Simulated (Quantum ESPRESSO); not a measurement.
The N K edge of atom 2 in WN2 (R-3m), with 3 N at 1.70 Å (pyramidal, site symmetry 3m), was computed in 2 ways: excited-electron core hole (neutral cell) and no core hole. Program and functional: Quantum ESPRESSO XSpectra, PBE, without spin-orbit coupling, Lorentzian half width 0.3 eV up to 4 eV, rising linearly to 2.5 eV at 25 eV; cells of 3 and 12 atoms (the run without a hole in the smaller).

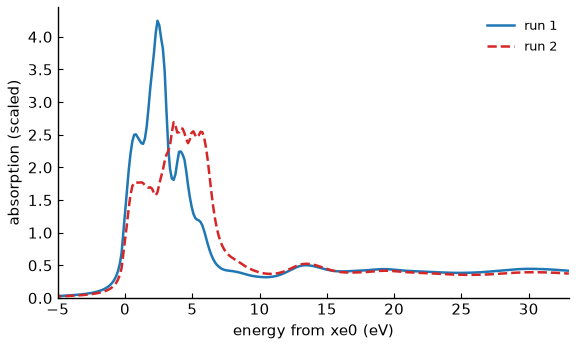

Each run is counted from its own lowest empty level or Fermi level and scaled to a mean of 1 over its first 20 eV.

Which run is which?

Run 1: excited-electron core hole (neutral cell) (area from −2 to 6 eV 14.6, main maxima 0.8 eV (2.51), 2.4 eV (4.25), 4.2 eV (2.24) and 13.5 eV (0.50)). Run 2: no core hole (area from −2 to 6 eV 12.9, main maxima 0.8 eV (1.77), 3.6 eV (2.69), 4.2 eV (2.60), 5.1 eV (2.55) and 5.6 eV (2.55)). With each curve scaled to its own mean, the area from −2 to 6 eV with the hole is 14.6 against 12.9, and the centre of weight from −1 to 20 eV moves by -0.7 eV (first and strongest maxima below 20 eV: 0.8 eV (1.77), 3.6 eV (2.69), 4.2 eV (2.60) and 5.1 eV (2.55) without the hole, 0.8 eV (2.51), 2.4 eV (4.25) and 4.2 eV (2.24) with it); the shape changes all the same, by 54 % r.m.s.

Measured cost of this study's runs, whether or not they are used above (PBE, WN2, cutoff 50 Ry), on shared hosts:

| program | run | atoms | k-mesh | core hole | hardware | wall time |
| --- | --- | --- | --- | --- | --- | --- |
| Quantum ESPRESSO's pw.x | SCF | 3 | 11×11×11 | – | 4 MPI ranks of Intel Xeon Platinum 8488C (Sapphire Rapids) | 38 s |
| Quantum ESPRESSO's xspectra.x | a stored spectrum broadened anew | 3 | 12×12×12 | – | 1 thread of Intel Xeon Platinum 8488C (Sapphire Rapids) | 34 s |
| Quantum ESPRESSO's pw.x | SCF | 12 | 6×6×6 | XCH | 4 MPI ranks of Intel Xeon Platinum 8488C (Sapphire Rapids) | 2.2 min |
| Quantum ESPRESSO's xspectra.x | a stored spectrum broadened anew | 12 | 7×7×7 | XCH | 1 thread of Intel Xeon Platinum 8488C (Sapphire Rapids) | 10 s |

Each time is that of one step. Some steps read the files of earlier runs, which need not all be listed here.

[Hosts, paths, dates, database ids (printed as entryN), source tags and the programs' standing remarks are cut or masked in the printed files.]

[Lists of maxima count a maximum above −3 eV only where it reaches 4 % of the highest in the window and stands out from its surroundings by 2 % of it (1.5 % where it reaches 55 %); shoulders and weaker maxima are passed over, and of the rest the first, up to two pre-edge ones and the few strongest are named.]

[This study's Quantum ESPRESSO runs used version 7.5.]
